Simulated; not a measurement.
# Al2O3 (R-3c):S_O, thermodynamic levels from a 80-atom cell

Wanted: the transition levels of a substitutional impurity in Al2O3 (R-3c), from a cell of 80 host atoms with 1 O taken out and 1 S put in.

Calculated with an electronic-structure code; place-levels on PBEsol runs: charge-transition levels and formation energies with image-charge correction and potential alignment at the atomic sites; PAW set soft_1.

**What experiment says.**

“Multi-petahertz electron interference in Cr:Al2O3 solid-state material” (2018, pmc:5906618) quotes from earlier work for Al2O3, alpha (corundum) (high-purity reference sample): band gap (optical band gap of host from absorption) 8.7 eV [literature value quoted for a high-purity sample; optical absorption edge, temperature …].

## 1. Set-up

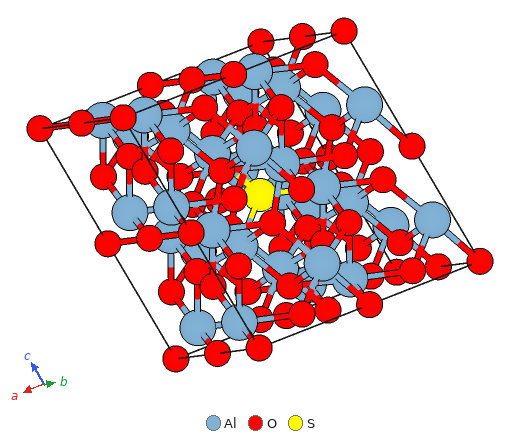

The starting structure, seen slightly off an axis (aluminium light blue, oxygen red, sulfur yellow). Bonds to atoms that aren't drawn are left out. Some periodic images of atoms are drawn too.

The cell holds 80 atoms: 32 Al, 47 O and 1 S. Cell: a = 10.278 Å, b = 10.278 Å, c = 10.278 Å, α = 55.3°, β = 55.3°, γ = 55.3°. It derives from Al2O3 (space group R-3c). Nearest the centre at fractional (0.625, 0.278, 0.472): S49 at 0.00 Å, Al2 at 1.86 Å, Al41 at 1.86 Å, Al53 at 1.97 Å, Al54 at 1.97 Å, O16 at 2.53 Å, O80 at 2.53 Å, O58 at 2.62 Å.

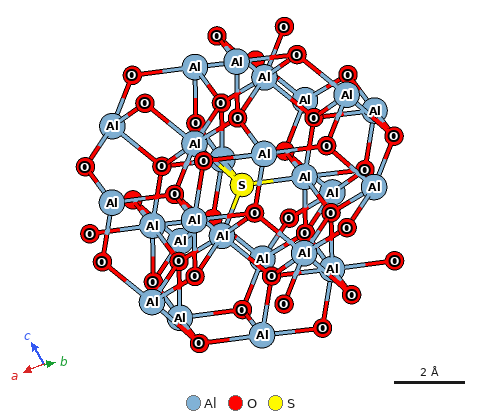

The atoms within 5 Å of the centre.

Structure file:

```xyz
80
Lattice="4.7733 2.7559 8.6752 -4.7733 2.7559 8.6752 0.0000 -5.5117 8.6752" Properties=species:S:1:pos:R:3 pbc="T T T"
Al    0.0000    0.0000    8.4317
Al    0.0000    0.0000   11.0876
Al    0.0000    0.0000    1.9253
Al    0.0000    0.0000    4.5811
O     0.9268   -1.3779    5.4220
O     1.6567    0.1137    7.5908
O    -1.6567   -0.1137    5.4220
O     0.7299    1.4916    5.4220
O    -0.7299   -1.4916    7.5908
O    -0.9268    1.3779    7.5908
Al    0.0000   -2.7559   12.7694
Al    0.0000   -2.7559   15.4252
Al    0.0000   -2.7559    6.2629
Al    0.0000   -2.7559    8.9188
O     0.9268   -4.1338    9.7597
O     1.6567   -2.6422   11.9285
O    -1.6567   -2.8696    9.7597
O     0.7299   -1.2642    9.7597
O    -0.7299   -4.2475   11.9285
O    -0.9268   -1.3779   11.9285
Al   -2.3867    1.3779   12.7694
Al   -2.3867    1.3779   15.4252
Al   -2.3867    1.3779    6.2629
Al   -2.3867    1.3779    8.9188
O    -1.4598    0.0000    9.7597
O    -0.7299    1.4916   11.9285
O    -4.0434    1.2642    9.7597
O    -1.6567    2.8696    9.7597
O    -3.1166   -0.1137   11.9285
O    -3.3135    2.7559   11.9285
Al   -2.3867   -1.3779   17.1070
Al   -2.3867   -1.3779   19.7628
Al   -2.3867   -1.3779   10.6005
Al   -2.3867   -1.3779   13.2564
O    -1.4598   -2.7559   14.0973
O    -0.7299   -1.2642   16.2661
O    -4.0434   -1.4916   14.0973
O    -1.6567    0.1137   14.0973
O    -3.1166   -2.8696   16.2661
O    -3.3135    0.0000   16.2661
Al    2.3867    1.3779   12.7694
Al    2.3867    1.3779   15.4252
Al    2.3867    1.3779    6.2629
Al    2.3867    1.3779    8.9188
O     3.3135    0.0000    9.7597
O     4.0434    1.4916   11.9285
O     0.7299    1.2642    9.7597
O     3.1166    2.8696    9.7597
S     1.6567   -0.1137   11.9285
O     1.4598    2.7559   11.9285
Al    2.3867   -1.3779   17.1070
Al    2.3867   -1.3779   19.7628
Al    2.3867   -1.3779   10.6005
Al    2.3867   -1.3779   13.2564
O     3.3135   -2.7559   14.0973
O     4.0434   -1.2642   16.2661
O     0.7299   -1.4916   14.0973
O     3.1166    0.1137   14.0973
O     1.6567   -2.8696   16.2661
O     1.4598    0.0000   16.2661
Al    0.0000    2.7559   17.1070
Al    0.0000    2.7559   19.7628
Al    0.0000    2.7559   10.6005
Al    0.0000    2.7559   13.2564
O     0.9268    1.3779   14.0973
O     1.6567    2.8696   16.2661
O    -1.6567    2.6422   14.0973
O     0.7299    4.2475   14.0973
O    -0.7299    1.2642   16.2661
O    -0.9268    4.1338   16.2661
Al    0.0000    0.0000   21.4446
Al    0.0000    0.0000   24.1004
Al    0.0000    0.0000   14.9382
Al    0.0000    0.0000   17.5940
O     0.9268   -1.3779   18.4349
O     1.6567    0.1137   20.6037
O    -1.6567   -0.1137   18.4349
O     0.7299    1.4916   18.4349
O    -0.7299   -1.4916   20.6037
O    -0.9268    1.3779   20.6037
```

Screening for the image-charge correction: ε∞ = (3.29, 3.29, 3.26), ε0 = (9.66, 9.66, 11.75), from a response run on this crystal (DFPT, PBEsol) at that run's own cell.

The cell's shortest repeat is 9.5 Å.

## 2. What was run first

A transition level is the Fermi level at which two charge states cost the same, so each charge needs its own total energy, at its own relaxed structure.

Random displacements of about 0.05 Å break the site symmetry at the start, so that the relaxation can reach a distorted minimum if there is one. Forces are taken at one point at (¼, ¼, ¼). The cell holds 1 electron more than the neutral one, with a uniform background that keeps it neutral on the whole. The electron count is odd, so at least one spin is unpaired; this run locks the moment at 1 μB.

The sampling was tested on the host first: at the k-points planned (1x1x1 shifted 0.25 0.25 0.25) its energy lies 0.004 eV an atom from the dense-mesh value, under the bound of 0.02 eV set for this test; that bounds the host's error, not the defect's.

One state's input; the others differ in charge, spin, start and seed, and in occupations where the table says so.

qm1_M1.relax/input.yaml

```yaml
crystal:
  lattice:
    - [2.38665266, 1.37793456, 4.33762254]
    - [-2.38665266, 1.37793456, 4.33762254]
    - [0.0, -2.75586912, 4.33762254]
  atoms:
    - { symbol: Al, position: [0.6479532, 0.6479532, 0.6479532] }
    - { symbol: Al, position: [0.8520468, 0.8520468, 0.8520468] }
    - { symbol: Al, position: [0.1479532, 0.1479532, 0.1479532] }
    - { symbol: Al, position: [0.3520468, 0.3520468, 0.3520468] }
    - { symbol: O, position: [0.44416831, 0.05583169, 0.75] }
    - { symbol: O, position: [0.94416831, 0.25, 0.55583169] }
    - { symbol: O, position: [0.05583169, 0.75, 0.44416831] }
    - { symbol: O, position: [0.75, 0.44416831, 0.05583169] }
    - { symbol: O, position: [0.25, 0.55583169, 0.94416831] }
    - { symbol: O, position: [0.55583169, 0.94416831, 0.25] }
  supercell: [2, 2, 2]
  defects: [{ substitution: { at: 48, symbol: S } }]
total_charge: -1
basis:
  ecutwfc: 420
  xc_grid: 2
hamiltonian:
  xc: pbesol
  pseudopotentials: { kind: paw, paw: { folder: soft_1 }, xc_functional: pbe }
kpoints:
  mp_grid: { grid: [1, 1, 1], shift: [0.25, 0.25, 0.25] }
magnetization:
  spin_polarized: true
  initial_magnetization: 1
  spin_locking: { lock_magnetization: hard }
scf:
  occupations: { method: fixed }
  max_iter: 80
output:
  forces: true
  charged_corrections: { epsilon: [3.29, 3.29, 3.26], static_epsilon: [9.66, 9.66, 11.75] }
relax:
  f_tol: 0.02
  max_steps: 80
  random_displacement: { amplitude: 0.05, seed: 422 }
checkpoint:
  write: "../qm1_M1.relax.run"
  compress: false
  write_wavefunctions: true
  write_every: 100000
```

The run is started by

```
$ dft run input.yaml --threads 4 --pin off --max-ram 7536MiB --backend cpu --events-out ev --progress --plain --runs-dir out
```

Defect states can disperse in a cell of this size, so the energy is taken again at a 2×2×2 shifted mesh, on the relaxed structure.

The run of this state that the levels use, under PBEsol:

qm1_M1.point/input.yaml

```yaml
crystal:
  checkpoint: "../qm1_M1.relax.run"
  host: checkpoint
total_charge: -1
basis:
  ecutwfc: 420
  xc_grid: 2
hamiltonian:
  xc: pbesol
  pseudopotentials: { kind: paw, paw: { folder: soft_1 }, xc_functional: pbe }
kpoints:
  mp_grid: { grid: [2, 2, 2], shift: [0.5, 0.5, 0.5] }
magnetization:
  spin_polarized: true
  initial_magnetization: 1
  spin_locking: { lock_magnetization: hard }
scf:
  occupations: { method: fermi_dirac, width: 0.01 }
  max_iter: 80
output:
  forces: true
  eigenvalues: true
  charged_corrections:
    epsilon: [3.29, 3.29, 3.26]
    static_epsilon: [9.66, 9.66, 11.75]
    defect_position: [0.625, 0.277916, 0.472084]
  eigenstates: { localisation: true }
  populations: true
  efg: {}
  band_densities: [{ bands: [v1, v1] }, { bands: [c1, c1] }]
  write_density: true
  write_potential: true
  volumetric_format: npy
checkpoint:
  read: "../qm1_M1.relax.run"
  write: "../qm1_M1.point.run"
  compress: false
  write_wavefunctions: false
  write_every: 100000
```

Relaxations under PBEsol at one point at (¼, ¼, ¼); times on 4 threads of Arm Neoverse V1, shared host:

| charge | moment (μB) | occupations | outcome | steps | largest displacement against the far atoms (Å) | time |
| --- | --- | --- | --- | --- | --- | --- |
| −1 | 1 | fixed | converged | 6 | 0.30 | 1.8 min |
| 0 | 0 | fixed | converged | 5 | 0.29 | 51 s |
| +1 | 1 | fixed | converged | 6 | 0.35 | 2.3 min |

Single points under PBEsol at a 2×2×2 shifted mesh; times on 4 threads of Arm Neoverse V1, shared host:

| charge | moment (μB) | occupations | outcome | time |
| --- | --- | --- | --- | --- |
| −1 | 1 | fermi-dirac | converged | 3 min |
| 0 | 0 | fermi-dirac | converged | 76 s |
| +1 | 1 | fermi-dirac | converged | 2.5 min |

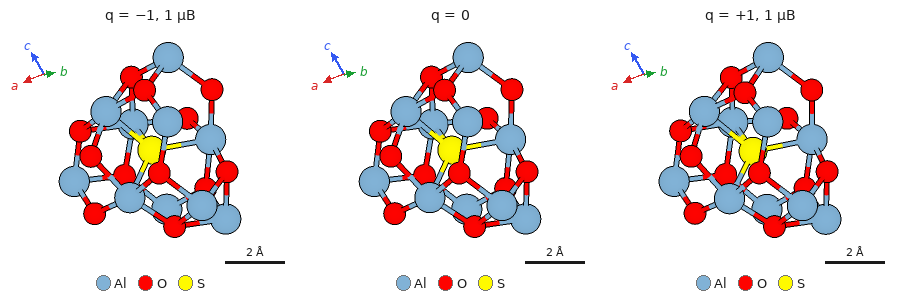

The structures near the centre after relaxation with PBEsol, by charge.

Distances (Å) from S49 to the nearest atoms after relaxation with PBEsol:

| charge | moment (μB) | 1. | 2. | 3. | 4. | 5. | 6. |
| --- | --- | --- | --- | --- | --- | --- | --- |
| −1 | 1 | Al 2.10 | Al 2.10 | Al 2.19 | Al 2.19 | O 2.69 | O 2.69 |
| 0 | 0 | Al 2.09 | Al 2.09 | Al 2.18 | Al 2.18 | O 2.69 | O 2.69 |
| +1 | 1 | Al 2.12 | Al 2.12 | Al 2.27 | Al 2.27 | O 2.68 | O 2.68 |

## 3. place-levels, PBEsol

A charged cell interacts with its images and the background, and its potential has another zero than the host's. place-levels removes the first by a point-charge model, screened by the static dielectric constant since the ions have relaxed around the charge, and the second by comparing potentials at atoms far from the defect.

The host is a run of the defect-free crystal in the same cutoffs, grids and k-points, so that basis and sampling errors cancel in part in the differences. The host is run in a cell of 10 atoms on a matching mesh. Its band edges are searched through the zone by a band path, so the gap is smaller than, or equal to, that on the mesh. Chemical potentials are energies per atom of O (O2 molecule) and S (S12 rings, Pnnm, not the stable S8 form), run with the same functional and cutoff.

levels.point.yaml

```yaml
host:
  run: host.point.run
states: [qm1_M1.point.run, q0.point.run, qp1_M1.point.run]
geometry_from:
  qm1_M1.point.run: qm1_M1.relax.run
  q0.point.run: q0.relax.run
  qp1_M1.point.run: qp1_M1.relax.run
  host.point.run: host.relax.run
chemical_potentials:
  O:
    energy: -558.291301
    dataset: <sha256 of the dataset>
  S:
    energy: -884.879195
    dataset: "<sha256 of the dataset>"
epsilon: [3.29, 3.29, 3.26]
static_epsilon: [9.66, 9.66, 11.75]
vertical:
  - { from: qm1_M1.point.run, to: qm1_M1.point_neutral.run }
  - { from: qp1_M1.point.run, to: qp1_M1.point_neutral.run }
```

The run is started by

```
$ dft place-levels levels.point.yaml -- --threads 4 --pin off --max-ram 7536MiB
```

Numbers of over 12 decimals in the logs are rounded to 6 here.

Output:

```text
[... repeated set-up lines and file paths are left out, and long positions are rounded to six places ...]
(+1/0) 0.914 eV above the valence edge, 5.124 eV under the conduction edge
(0/-1) 6.061 eV above the valence edge (+7.212 eV without the band-filling correction), in the conduction band
formation energy of charge +1: +5.670 eV with the Fermi level at the valence edge
formation energy of charge 0: +6.584 eV with the Fermi level at the valence edge
formation energy of charge -1: +12.645 eV with the Fermi level at the valence edge
vertical -1 to 0: no energy, since no alignment is typed
  the change from vertical[0].from (qm1_M1.point.run) to vertical[0].to (qm1_M1.point_neutral.run): by its potential at epsilon [3.29, 3.29, 3.26] it stands at 0.126 0.868 0.881, with an rms radius of about 6.0 Å (3.2 3.6 3.6 Å across the planes of the cell's [...]
vertical +1 to 0: no energy, since no alignment is typed
  the change from vertical[1].from (qp1_M1.point.run) to vertical[1].to (qp1_M1.point_neutral.run): by its potential at epsilon [3.29, 3.29, 3.26] it stands at 0.625 0.297 0.454, with an rms radius of about 1.6 Å (0.8 1.0 1.0 Å across the planes of the cell's [...]
  edges by pbesol, gap 6.038 eV; the host is sampled to repeats of 19.09 Å
  the defect's cells are sampled to repeats of 19.09 Å, like sampling
  charge +1: -44159.5865 eV with its correction of +0.366 eV, at epsilon [9.66, 9.66, 11.75], aligned at sites: +0.1370 eV, mean over 29 atomic sites at or beyond 4.77 Å from the defect at [0.6250, 0.2779, 0.4721], with +0.000000 for the charge's moments and [...]
  charge 0: +0.000 eV for its dipole among its images, +0.000 omitted
  charge -1: -44136.4506 eV with its correction of -0.026 eV, at epsilon [9.66, 9.66, 11.75], aligned at sites: +0.2553 eV, mean over 29 atomic sites at or beyond 4.77 Å from the defect at [0.6250, 0.2779, 0.4721], with +0.000000 for the charge's moments and [...]
  of states[0] (qm1_M1.point.run): it parts from the run at its places by a charge that spreads by about 3.6 Å along one vector (1.4 Å or more is wide), by its potential at epsilon [3.29, 3.29, 3.26], taken for that of held ions (one typed too small widens [...]
  of vertical[0].from (qm1_M1.point.run): its moments are held at its close (magnetization.spin_locking), by a field of 0.425 eV a Bohr magneton, and its energy and levels are of the state that this holds: a run that lets them go can end lower; [...]
```

The job ended after 0.39 s (4 threads of Arm Neoverse V1, shared host).

Levels between the charges placed, in eV above the valence top:

|  | gap (eV) | (+1/0) | (0/−1) |
| --- | --- | --- | --- |
| PBEsol | 6.04 | 0.91 | 6.06 |

Corrections by state:

| charge | moment (μB) | image terms and alignment (eV) | band filling (eV) | ε used | over the lowest of its charge, as the program ranks them, band filling apart (eV) |
| --- | --- | --- | --- | --- | --- |
| +1 | 1.0 | 0.366 | - | principal values (9.66, 9.66, 11.75) | 0.000 |
| 0 | 0.0 | 0.000 | - | - | 0.000 |
| −1 | 1.0 | -0.026 | -1.151 | principal values (9.66, 9.66, 11.75) | 0.000 |

The charged structures listed were also run neutral, and place-levels reads from each pair, by the potential or the spins, how wide the charge is by which they differ; that can be the carrier of either run.

| charge | rms radius (Å) | spread where it is widest against the cell (Å) | wide from (Å) | reading |
| --- | --- | --- | --- | --- |
| +1 | 1.6 | 1.01 | 1.36 | narrow |
| −1 | 6.0 | 3.60 | 1.36 | wide |

The neutral runs of these pairs need not share the spin of the lowest neutral state, and very wide values only mean spread over the cell.

From the program's caveats on the states, each cut to its opening words:

- charge −1 (1 μB): it parts from the run at its places by a charge that spreads by about 3.6 Å along one vector (1.4 Å or more is wide), by its potential at epsilon [3.29, 3.29, [...]
- charge −1 (1 μB): a band-filling correction moves a carrier to the host's band edge, which changes its energy by -1.151 eV
- charge −1 (1 μB): its moments are held at its close (magnetization.spin_locking), by a field of 0.425 eV a Bohr magneton, and its energy and levels are of the state that this [...]

The host's formation energy from the elements is -3.093 eV per atom; it sets how far the chemical potentials can move.

Limit set by the element alone; other compounds of these elements are not counted. Chemical potentials from the elements' reference states: Al 0.00 eV, O -5.15 eV, S 0.00 eV. Formation energy by charge state (Al-rich; gap 6.04 eV):

| charge | at valence top (eV) | at conduction bottom (eV) | correction included (eV) |
| --- | --- | --- | --- |
| +1 | 0.52 | 6.55 | 0.37 |
| 0 | 1.43 | 1.43 | 0.00 |
| −1 | 7.49 | 1.45 | -1.18 |

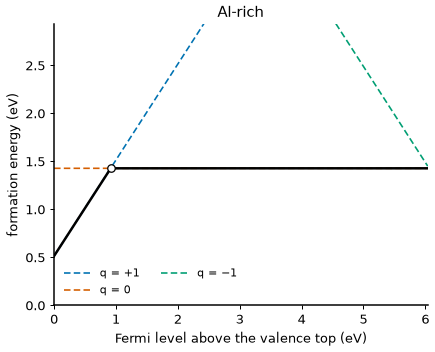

Formation energy against Fermi level; the thick line follows the lowest charge state and circles mark the transition levels.

Limit set by the element alone; other compounds of these elements are not counted. Chemical potentials from the elements' reference states: O 0.00 eV, Al -7.73 eV, S 0.00 eV. Formation energies (O-rich), with the Fermi level at the valence top and at the conduction bottom (gap 6.04 eV):

| charge | at valence top (eV) | at conduction bottom (eV) | correction included (eV) |
| --- | --- | --- | --- |
| +1 | 5.67 | 11.71 | 0.37 |
| 0 | 6.58 | 6.58 | 0.00 |
| −1 | 12.64 | 6.61 | -1.18 |

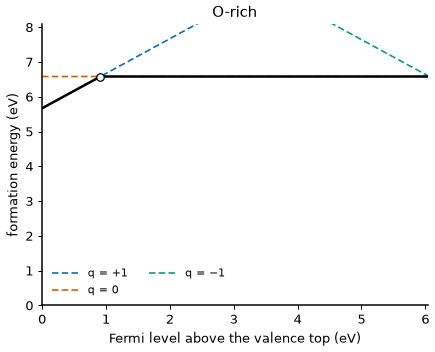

Formation energy against Fermi level; the thick line follows the lowest charge state and circles mark the transition levels.

## 4. Effect of the sampling

The relaxations' own energies give the levels at their sampling, for comparison.

levels.relax_mesh.yaml

```yaml
host:
  run: host.relax.run
states: [qm1_M1.relax.run, q0.relax.run, qp1_M1.relax.run]
chemical_potentials:
  O:
    energy: -558.291301
    dataset: <sha256 of the dataset>
  S:
    energy: -884.879195
    dataset: "<sha256 of the dataset>"
```

The run is started by

```
$ dft place-levels levels.relax_mesh.yaml -- --threads 4 --pin off --max-ram 7536MiB
```

Output:

```text
(+1/0) 0.920 eV above the valence edge, 5.117 eV under the conduction edge
[...]
formation energy of charge +1: +5.674 eV with the Fermi level at the valence edge
formation energy of charge 0: +6.594 eV with the Fermi level at the valence edge
formation energy of charge -1: +12.656 eV with the Fermi level at the valence edge
  edges by pbesol, gap 6.036 eV; the host is sampled to repeats of 9.55 Å
[... the lines on each state left out ...]
```

Run time: 0.13 s. Hardware: 4 threads.

Levels between neighbouring charges, in eV above the valence top:

|  | gap (eV) | (+1/0) | (0/−1) |
| --- | --- | --- | --- |
| one point at (¼, ¼, ¼) | 6.04 | 0.92 | 6.06 |
| a 2×2×2 shifted mesh | 6.04 | 0.91 | 6.06 |

Going from one point at (¼, ¼, ¼) to a 2×2×2 shifted mesh moves the levels that carry no band-filling term by up to 0.01 eV and formation energies against the elements by up to 0.01 eV; band-filling terms, which differ between samplings, are in these energies.

## 5. What came out

| Item | Value |
| --- | --- |
| gap of the host | 6.04 eV (PBEsol) |
| level (plus 1/0) | 0.91 eV above the valence top |
| level (0/minus 1) | 6.06 eV above the valence top, past the conduction bottom (7.21 eV above the valence top without the band-filling term) |
| lowest of the charges placed, just above the valence top (0.02 eV) | +1 |
| lowest of the charges placed, just below the conduction bottom (0.02 eV) | 0 |
| lowest formation energy at mid-gap of the charges run, Al-rich | 1.43 eV |
| lowest formation energy at mid-gap of the charges run, O-rich | 6.58 eV |

Of the charges placed (−1, 0 and +1), the lowest changes at 0.91 eV (+1/0) above the valence top, in a gap of 6.04 eV. Charges above +1 were not placed, so these runs say nothing of levels that involve them. States placed: +1 at 1 μB; 0 at 0 μB; −1 at 1 μB. Other spin states or structures, where not listed, weren't placed. The program finds carriers beyond a band edge of the host and adds a band-filling term at charge −1 (-1.15 eV); steps to such a charge show no bound level, and a defect level inside a band would be read the same way. S is taken at its element; compounds, which aren't counted here, bound the chemical potentials and would shift these formation energies. Going from one point at (¼, ¼, ¼) to a 2×2×2 shifted mesh moves the levels that carry no band-filling term by up to 0.01 eV and formation energies against the elements by up to 0.01 eV; band-filling terms, which differ between samplings, are in these energies. Keep in mind: PBEsol makes the gap too small and tends to spread out bound carriers; where a gas molecule sets a chemical potential or the host's formation energy, its binding is uncorrected.

Comparison with the measured values:

| quantity | measured | PBEsol |
| --- | --- | --- |
| band gap (least gap of the host; the measured gap is an optical one, which needn't be the least gap) (eV) | 8.7 | 6.04 (-2.66 eV) |

Measured values from pmc:5906618 (2018).

Verdict: The band gap is off by -2.66 eV: a clear miss. Local and semilocal functionals usually give gaps below the measured ones. An optical gap can lie under the band gap by the exciton's binding. Zero-point and thermal motion shift the measured gap.

[Logs are printed without paths, hosts, clocks, repeated set-up lines and the standing remarks that a program may print on its own settings, such as how far it seeks lower states.]

[Hosts, paths, dates, database ids (printed as entryN), source tags and the programs' standing remarks are cut or masked in the printed files.]

[Where a table of states has a column of steps, it counts the stored structures, which are thinned; the runs took as many ionic steps or more.]

[A defect's name tells the site on which it was built; relaxed atoms can leave that site.]

[For some hosts the program warned that the k-mesh of the response run may be too coarse for force constants and the static dielectric constant; such warnings are not shown here.]
